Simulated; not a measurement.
# CPO (quartet): correlated methods under varied settings

Aim: run CPO (quartet) at one geometry under a spread of methods and options, and see what each costs and gives.

Method: the settings change from run to run; program: unnamed code, Gaussian basis.

16 further runs of the same task are left out: 4 that didn't finish, 12 set aside as unsound or not needed. Runs told in other sessions of the task aren't counted.

**1. The system**

The geometry is a PBE0/def2-TZVP stationary point (not a proven minimum) of the parent state, kept for this charge and spin.

3 atoms, charge 0, spin multiplicity 4.

Atoms are counted from 1 here; the program's logs count them from 0.

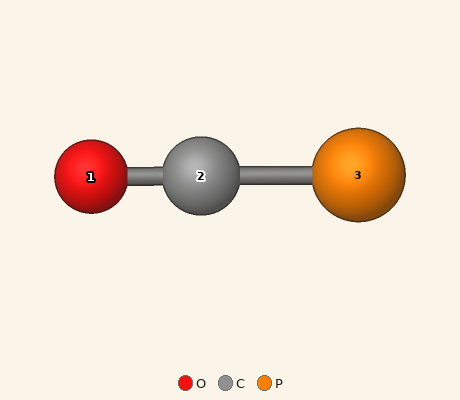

The structure; oxygen red, carbon grey, phosphorus orange; atoms are numbered from 1 in the order of the file.

**2. BCCD(T) on UHF/cc-pVDZ**

The input, in.yaml:

```yaml
crystal:
  periodic: [false, false, false]
  atoms:
    - {symbol: O, position_ang: [0.000000, 0.000000, 1.323100]}
    - {symbol: C, position_ang: [0.000000, 0.000000, 0.166400]}
    - {symbol: P, position_ang: [0.000000, 0.000000, -1.489500]}
basis:
  gaussian: {orbitals: cc-pVDZ}
magnetization: {spin_polarized: true, initial_magnetization: 3}
correlation: {method: bccd_t, electrons: valence}
scf: {omitted_lower_state_checks: [cluster_reference]}
```

The run is started by

```
dft run in.yaml --threads 1 --pin off --events-out ev --progress --plain --max-ram 2393MiB
```

The log of the run, shortened:

```text
Functional definition: HF
  name "HF"
  cite "Fock, Z. Phys. 61, 126 (1930) doi:10.1007/BF01340294"
  parent pbe
[...]
454 factors; integrals over basis functions are off by at most 1.3e-3 eV
[...]
mean field -12335.79275806 eV, -453.3320223581 hartree, gradient 8.1e-6 eV, S^2 3.814390; 5 other end points of the search recorded, 0 dependent functions left out
7 core orbitals not correlated: weight in the atoms' cores, before any rotation towards them, 1.000 or more for the frozen orbitals, at most 0.000 for the correlated occupied ones
reference -12335.79275806 eV, -453.3320223581 hartree; 9, 6 occupied and 30, 33 virtual orbitals, 454 factors
second order -9.59124087 eV of doubles, -0.00000000 eV of singles
cycle   1  -9.81220227 eV  change   -2.2e-1 eV  update   1.0e-1
[...]
cycle  12  -10.25189983 eV  change   -3.4e-6 eV  update   9.8e-6
perturbative correction -0.38989826 eV, -0.0143284969 hartree
Total energy: -12346.43455615 eV, -453.7231012247 hartree
Checks for a lower state left out: cluster_reference
```

Wall time 2.5 s (1 thread of Arm Neoverse V1, shared host).

From the report: ⟨S²⟩ of the determinant 3.814 (pure quartet: 3.75); correlation -10.6418 eV; largest double amplitude 0.07.

**3. MP2 on ROHF/cc-pVDZ**

The input, in.yaml:

```yaml
crystal:
  periodic: [false, false, false]
  atoms:
    - {symbol: O, position_ang: [0.000000, 0.000000, 1.323100]}
    - {symbol: C, position_ang: [0.000000, 0.000000, 0.166400]}
    - {symbol: P, position_ang: [0.000000, 0.000000, -1.489500]}
basis:
  gaussian: {orbitals: cc-pVDZ, point_charges: [{charge: -1.00, position_ang: [4.384, 0.076, -0.666]}]}
magnetization: {spin_polarized: false, initial_magnetization: 3}
correlation: {method: mp2, electrons: outside_noble_gas}
scf: {lower_state_search: light}
output: {forces: true}
```

Same command.

The log of the run, shortened:

```text
Functional definition: HF
  name "HF"
  cite "Fock, Z. Phys. 61, 126 (1930) doi:10.1007/BF01340294"
  parent pbe
[...]
454 factors; integrals over basis functions are off by at most 1.3e-3 eV
[...]
mean field -12335.62129619 eV, -453.3257212507 hartree, gradient 2.2e-6 eV, S^2 3.750000; 8 other end points of the search recorded, 0 dependent functions left out
[...]
7 core orbitals not correlated: weight in the atoms' cores, before any rotation towards them, 1.000 or more for the frozen orbitals, at most 0.000 for the correlated occupied ones
reference -12335.62129619 eV, -453.3257212507 hartree; 9, 6 occupied and 30, 33 virtual orbitals, 454 factors
second order -9.89215630 eV of doubles, -0.17511702 eV of singles
[...]
Total energy: -12345.68856951 eV, -453.6956867212 hartree
Atom 0 at     0.000000     0.000000     1.323100 Å, force    -0.089328    -0.001549     6.269555 eV/Å
Atom 1 at     0.000000     0.000000     0.166400 Å, force     0.126819     0.002198    -1.448436 eV/Å
Atom 2 at     0.000000     0.000000    -1.489500 Å, force     0.072468     0.001256    -4.791056 eV/Å
Dipole moment:     0.126888     0.002200    -0.245901 e Å
```

Run time: 3 s. Hardware: 1 thread of Arm Neoverse V1, shared host.

**4. MRCISD+Q(relaxed)(3,6)/STO-3G**

The input, in.yaml:

```yaml
crystal:
  periodic: [false, false, false]
  atoms:
    - {symbol: O, position_ang: [0.000000, 0.000000, 1.323100]}
    - {symbol: C, position_ang: [0.000000, 0.000000, 0.166400]}
    - {symbol: P, position_ang: [0.000000, 0.000000, -1.489500]}
basis:
  gaussian: {orbitals: STO-3G}
magnetization: {spin_polarized: false, initial_magnetization: 3}
correlation: {method: fic_mrcisd_q_relaxed, electrons: all, active_space: {window: {electrons: 3, orbitals: 6}, states: [{multiplicity: 4, weights: [0.5, 0.5]}], root: 0}}
```

Launched as before.

The log of the run, shortened:

```text
Functional definition: HF
  name "HF"
  cite "Fock, Z. Phys. 61, 126 (1930) doi:10.1007/BF01340294"
  parent pbe
[...]
321 factors; integrals over basis functions are off by at most 4.5e-8 eV
[...]
mean field -12190.46014378 eV, -447.9911472934 hartree, gradient 8.3e-7 eV, S^2 3.750000; 2 other end points of the search recorded, 0 dependent functions left out
reference -12190.46014378 eV, -447.9911472934 hartree; 16, 13 occupied and 3, 6 virtual orbitals, 321 factors
state -12190.45626174 eV, -447.9910046307 hartree
state -12190.45626173 eV, -447.9910046307 hartree
contracted CI cycle   1: correlation 0.00000000 eV, 0.0000000000 hartree, residual 1.42e1 eV
contracted CI cycle   2: correlation -3.25966657 eV, -0.1197905371 hartree, residual 2.68e0 eV
contracted CI cycle   3: correlation -3.42901928 eV, -0.1260141341 hartree, residual 1.03e0 eV
[...]
contracted CI cycle   2: correlation -3.25966657 eV, -0.1197905371 hartree, residual 2.68e0 eV
contracted CI cycle   3: correlation -3.42901928 eV, -0.1260141341 hartree, residual 1.03e0 eV
contracted CI cycle   4: correlation -3.45553996 eV, -0.1269887512 hartree, residual 3.46e-1 eV
contracted CI cycle   5: correlation -3.45825969 eV, -0.1270886997 hartree, residual 1.34e-1 eV
contracted CI cycle   6: correlation -3.45855774 eV, -0.1270996526 hartree, residual 4.95e-2 eV
contracted CI cycle   7: correlation -3.45860952 eV, -0.1271015554 hartree, residual 1.70e-2 eV
contracted CI cycle   8: correlation -3.45861524 eV, -0.1271017656 hartree, residual 7.28e-3 eV
contracted CI cycle   9: correlation -3.45861598 eV, -0.1271017930 hartree, residual 2.57e-3 eV
state -12190.45626174 eV, -447.9910046307 hartree; corrected -12194.20493485 eV, -448.1287658268 hartree
state -12190.45626173 eV, -447.9910046307 hartree; corrected -12194.20493485 eV, -448.1287658267 hartree
Total energy: -12194.20493485 eV, -448.1287658268 hartree
```

Run time: 1 s. Hardware: 1 thread of Arm Neoverse V1, shared host.

From the report: 4 determinants; active occupations (of the averaged states) 1.00, 1.00, 0.50, 0.50, 0.00, 0.00.

**5. HF (ROHF)/cc-pVDZ**

The input, in.yaml:

```yaml
crystal:
  periodic: [false, false, false]
  atoms:
    - {symbol: O, position_ang: [0.000000, 0.000000, 1.323100]}
    - {symbol: C, position_ang: [0.000000, 0.000000, 0.166400]}
    - {symbol: P, position_ang: [0.000000, 0.000000, -1.489500]}
basis:
  gaussian: {orbitals: cc-pVDZ}
magnetization: {spin_polarized: false, initial_magnetization: 3}
hamiltonian: {xc: hf}
output: {forces: true, orbitals: {seedname: orbitals}}
```

Launched as before.

The log of the run, shortened:

```text
Functional definition: HF
  name "HF"
  cite "Fock, Z. Phys. 61, 126 (1930) doi:10.1007/BF01340294"
  parent pbe
[...]
454 factors; integrals over basis functions are off by at most 1.3e-3 eV
[...]
mean field -12335.43130221 eV, -453.3187391004 hartree, gradient 2.3e-5 eV, S^2 3.750000; 2 other end points of the search recorded, 0 dependent functions left out
[...]
reference -12335.43130221 eV, -453.3187391004 hartree; 16, 13 occupied and 30, 33 virtual orbitals, 454 factors
Total energy: -12335.43130221 eV, -453.3187391004 hartree
Atom 0 at     0.000000     0.000000     1.323100 Å, force     0.000000     0.000000     1.858556 eV/Å
Atom 1 at     0.000000     0.000000     0.166400 Å, force    -0.000000    -0.000000     3.462091 eV/Å
Atom 2 at     0.000000     0.000000    -1.489500 Å, force     0.000000     0.000000    -5.320647 eV/Å
Dipole moment:    -0.000000     0.000000    -0.408787 e Å
```

Wall time 0.84 s (1 thread of Arm Neoverse V1, shared host).

**6. BCCD on UHF/cc-pVDZ**

in.yaml, as its differences from that of step 5:

```diff
@@ -8,4 +8,4 @@
   gaussian: {orbitals: cc-pVDZ}
-magnetization: {spin_polarized: false, initial_magnetization: 3}
-hamiltonian: {xc: hf}
-output: {forces: true, orbitals: {seedname: orbitals}}
+magnetization: {spin_polarized: true, initial_magnetization: 3}
+correlation: {method: bccd, electrons: outside_noble_gas}
+output: {forces: true}
```

Launched as before.

The log of the run, shortened:

```text
Functional definition: HF
  name "HF"
  cite "Fock, Z. Phys. 61, 126 (1930) doi:10.1007/BF01340294"
  parent pbe
[...]
454 factors; integrals over basis functions are off by at most 1.3e-3 eV
[...]
mean field -12335.79275806 eV, -453.3320223581 hartree, gradient 8.1e-6 eV, S^2 3.814390; 6 other end points of the search recorded, 0 dependent functions left out
determinant -12335.79275806 eV, -453.3320223581 hartree, with singles and doubles -12346.08050668 eV, -453.7100901466 hartree
determinant -12332.78540036 eV, -453.2215040011 hartree, with singles and doubles -12343.56503103 eV, -453.6176481214 hartree
determinant -12331.91168408 eV, -453.1893955200 hartree, with singles and doubles -12341.32004074 eV, -453.5351462498 hartree
7 core orbitals not correlated: weight in the atoms' cores, before any rotation towards them, 1.000 or more for the frozen orbitals, at most 0.000 for the correlated occupied ones
reference -12335.79275806 eV, -453.3320223581 hartree; 9, 6 occupied and 30, 33 virtual orbitals, 454 factors
second order -9.59124087 eV of doubles, -0.00000000 eV of singles
cycle   1  -10.24670654 eV  change    4.1e-2 eV  update   1.7e-2
[...]
cycle  12  -10.25190270 eV  change    3.3e-7 eV  update   1.0e-6
[...]
Total energy: -12346.04466076 eV, -453.7087728333 hartree
Atom 0 at     0.000000     0.000000     1.323100 Å, force     0.000000    -0.000000     5.339431 eV/Å
Atom 1 at     0.000000     0.000000     0.166400 Å, force     0.000000    -0.000000    -0.184982 eV/Å
Atom 2 at     0.000000     0.000000    -1.489500 Å, force     0.000000     0.000000    -5.154449 eV/Å
Dipole moment:    -0.000000     0.000000    -0.292906 e Å
```

It took 8 s on 1 thread of Arm Neoverse V1, shared host.

From the report: ⟨S²⟩ of the determinant 3.814 (pure quartet: 3.75); correlation -10.2519 eV; largest double amplitude 0.07.

**7. NEVPT2(3,4)/cc-pVDZ**

The input, in.yaml:

```yaml
crystal:
  periodic: [false, false, false]
  atoms:
    - {symbol: O, position_ang: [0.000000, 0.000000, 1.323100]}
    - {symbol: C, position_ang: [0.000000, 0.000000, 0.166400]}
    - {symbol: P, position_ang: [0.000000, 0.000000, -1.489500]}
basis:
  gaussian: {orbitals: cc-pVDZ}
magnetization: {spin_polarized: false, initial_magnetization: 3}
correlation: {method: sc_nevpt2, electrons: outside_noble_gas, active_space: {window: {electrons: 3, orbitals: 4}, states: [{multiplicity: 4, weights: [1, 0.5, 1, 1]}]}}
scf: {lower_state_search: off}
output: {forces: true}
```

Same command.

The log of the run, shortened:

```text
Functional definition: HF
  name "HF"
  cite "Fock, Z. Phys. 61, 126 (1930) doi:10.1007/BF01340294"
  parent pbe
[...]
804 factors; integrals over basis functions are off by at most 1.7e-7 eV
[...]
mean field -12335.43137469 eV, -453.3187417642 hartree, gradient 4.2e-6 eV, S^2 3.750000; 0 other end points of the search recorded, 0 dependent functions left out
reference -12335.43137469 eV, -453.3187417642 hartree; 16, 13 occupied and 30, 33 virtual orbitals, 804 factors
state -12335.13087534 eV, -453.3076986169 hartree
state -12335.02796138 eV, -453.3039165984 hartree
state -12327.74579822 eV, -453.0363020385 hartree
state -12327.73496459 eV, -453.0359039098 hartree
state -12335.13087534 eV, -453.3076986169 hartree; corrected -12345.70530595 eV, -453.6963017741 hartree
state -12335.02796138 eV, -453.3039165984 hartree; corrected -12345.71518743 eV, -453.6966649117 hartree
state -12327.74579822 eV, -453.0363020385 hartree; corrected -12338.77700256 eV, -453.4416913207 hartree
state -12327.73496459 eV, -453.0359039098 hartree; corrected -12338.81353940 eV, -453.4430340246 hartree
[...]
Total energy: -12341.75812618 eV, -453.5512455929 hartree
Atom 0 at     0.000000     0.000000     1.323100 Å, force     0.000000     0.000000    10.698274 eV/Å
Atom 1 at     0.000000     0.000000     0.166400 Å, force    -0.000000    -0.000000    -6.286002 eV/Å
Atom 2 at     0.000000     0.000000    -1.489500 Å, force    -0.000000    -0.000000    -4.412272 eV/Å
Dipole moment:    -0.000000    -0.000000    -0.417471 e Å
Checks for a lower state left out: stability, starts, cluster_reference, orbital_swaps, neighbouring_geometries, increment
```

Run time: 3.1 s. Hardware: 1 thread of Arm Neoverse V1, shared host.

From the report: 4 determinants; active occupations (of the averaged states) 0.86, 0.71, 0.71, 0.71.

**8. BCCD(T) on ROHF/cc-pVDZ**

The input, in.yaml:

```yaml
crystal:
  periodic: [false, false, false]
  atoms:
    - {symbol: O, position_ang: [0.000000, 0.000000, 1.323100]}
    - {symbol: C, position_ang: [0.000000, 0.000000, 0.166400]}
    - {symbol: P, position_ang: [0.000000, 0.000000, -1.489500]}
basis:
  gaussian: {orbitals: cc-pVDZ}
magnetization: {spin_polarized: false, initial_magnetization: 3}
correlation: {method: bccd_t, electrons: outside_noble_gas, diis_vectors: 12}
```

Same command.

The log of the run, shortened:

```text
Functional definition: HF
  name "HF"
  cite "Fock, Z. Phys. 61, 126 (1930) doi:10.1007/BF01340294"
  parent pbe
[...]
454 factors; integrals over basis functions are off by at most 1.3e-3 eV
[...]
mean field -12335.43130221 eV, -453.3187391004 hartree, gradient 4.2e-6 eV, S^2 3.750000; 9 other end points of the search recorded, 0 dependent functions left out
[...]
determinant -12335.43130221 eV, -453.3187391004 hartree, with singles and doubles -12346.06688201 eV, -453.7095894492 hartree
determinant -12332.68719648 eV, -453.2178950750 hartree, with singles and doubles -12343.55960839 eV, -453.6174488432 hartree
determinant -12331.51961084 eV, -453.1749870943 hartree, with singles and doubles -12341.32511696 eV, -453.5353327975 hartree
determinant -12330.34379679 eV, -453.1317767250 hartree, with singles and doubles -12340.16387899 eV, -453.4926580895 hartree
7 core orbitals not correlated: weight in the atoms' cores, before any rotation towards them, 1.000 or more for the frozen orbitals, at most 0.000 for the correlated occupied ones
reference -12335.43130221 eV, -453.3187391004 hartree; 9, 6 occupied and 30, 33 virtual orbitals, 454 factors
second order -9.92687501 eV of doubles, -0.17593918 eV of singles
cycle   1  -10.61120751 eV  change    2.4e-2 eV  update   2.2e-2
[...]
cycle  10  -10.61266640 eV  change    5.0e-8 eV  update   8.7e-6
perturbative correction -0.38991886 eV, -0.0143292538 hartree
Total energy: -12346.43388746 eV, -453.7230766509 hartree
```

Wall time 5.5 s (1 thread of Arm Neoverse V1, shared host).

From the report: correlation -11.0026 eV; largest double amplitude 0.07.

**9. MP2 on ROHF/cc-pVDZ**

in.yaml, as its differences from that of step 8:

```diff
@@ -9,2 +9,2 @@
 magnetization: {spin_polarized: false, initial_magnetization: 3}
-correlation: {method: bccd_t, electrons: outside_noble_gas, diis_vectors: 12}
+correlation: {method: mp2, electrons: outside_noble_gas}
```

The command is unchanged.

The log of the run, shortened:

```text
Functional definition: HF
  name "HF"
  cite "Fock, Z. Phys. 61, 126 (1930) doi:10.1007/BF01340294"
  parent pbe
[...]
454 factors; integrals over basis functions are off by at most 1.3e-3 eV
[...]
mean field -12335.43130221 eV, -453.3187391004 hartree, gradient 4.2e-6 eV, S^2 3.750000; 8 other end points of the search recorded, 0 dependent functions left out
[...]
7 core orbitals not correlated: weight in the atoms' cores, before any rotation towards them, 1.000 or more for the frozen orbitals, at most 0.000 for the correlated occupied ones
reference -12335.43130221 eV, -453.3187391004 hartree; 9, 6 occupied and 30, 33 virtual orbitals, 454 factors
second order -9.92687501 eV of doubles, -0.17593918 eV of singles
Total energy: -12345.53411640 eV, -453.6900106741 hartree
```

Wall time 1.6 s (1 thread of Arm Neoverse V1, shared host).

**10. CCSD(T) on ROHF/cc-pVDZ**

in.yaml, as its differences from that of step 9:

```diff
@@ -9,2 +9,3 @@
 magnetization: {spin_polarized: false, initial_magnetization: 3}
-correlation: {method: mp2, electrons: outside_noble_gas}
+correlation: {method: ccsd_t, electrons: all}
+scf: {lower_state_search: off}
```

Launched as before.

The log of the run, shortened:

```text
Functional definition: HF
  name "HF"
  cite "Fock, Z. Phys. 61, 126 (1930) doi:10.1007/BF01340294"
  parent pbe
[...]
454 factors; integrals over basis functions are off by at most 1.3e-3 eV
[...]
mean field -12335.43130221 eV, -453.3187391004 hartree, gradient 4.2e-6 eV, S^2 3.750000; 0 other end points of the search recorded, 0 dependent functions left out
reference -12335.43130221 eV, -453.3187391004 hartree; 16, 13 occupied and 30, 33 virtual orbitals, 454 factors
second order -10.23731781 eV of doubles, -0.17676794 eV of singles
cycle   1  -10.45275913 eV  change   -3.3e-2 eV  update   1.1e-1
[...]
cycle  11  -10.92126824 eV  change   -3.3e-5 eV  update   1.8e-5
perturbative correction -0.37438728 eV, -0.0137584787 hartree
Total energy: -12346.72695772 eV, -453.7338467840 hartree
Checks for a lower state left out: stability, starts, cluster_reference, orbital_swaps, neighbouring_geometries, increment
```

Wall time 3.6 s (1 thread of Arm Neoverse V1, shared host).

From the report: correlation -11.2957 eV; T1 0.019; largest double amplitude 0.07.

**11. All runs side by side**

Where basis and cores are those of an earlier UCCSDT(Q)/cc-pVDZ run (-12346.5014 eV), and the records show the same count of frozen orbitals and kind of state, the miss against it is given; a blank cell means that this couldn't be shown.

```tsv
level	correlated	functions	energy (eV)	from UCCSDT(Q) (meV)	time
BCCD(T) on UHF/cc-pVDZ	valence	46	-12346.4346	66.8	2.5 s
MP2 on ROHF/cc-pVDZ (beside a point charge)	outside noble gas	46	-12345.6886		3 s
MRCISD+Q(relaxed)(3,6)/STO-3G (lowest root of an average)	all	19	-12194.2049		1 s
HF (ROHF)/cc-pVDZ		46	-12335.4313	11070.1	0.84 s
BCCD on UHF/cc-pVDZ	outside noble gas	46	-12346.0447	456.7	8 s
NEVPT2(3,4)/cc-pVDZ (mean of several states)	outside noble gas	46	-12341.7581		3.1 s
BCCD(T) on ROHF/cc-pVDZ	outside noble gas	46	-12346.4339	67.5	5.5 s
MP2 on ROHF/cc-pVDZ	outside noble gas	46	-12345.5341	967.3	1.6 s
CCSD(T) on ROHF/cc-pVDZ	all	46	-12346.7270		3.6 s
```

**12. What came out**

| quantity | value |
| --- | --- |
| runs | 9 |
| quickest | HF (ROHF)/cc-pVDZ, 0.84 s |
| slowest | BCCD on UHF/cc-pVDZ, 8 s |

What this shows: Total energies in different bases, with other cores or another treatment of relativity can't be set against each other. BCCD on UHF/cc-pVDZ took 10 times as long as HF (ROHF)/cc-pVDZ; the jobs differ in more than the method. Among the correlated runs with a miss given, it spans +67 to +967 meV. Hartree-Fock, CASSCF and CASCI lack dynamic correlation by design.
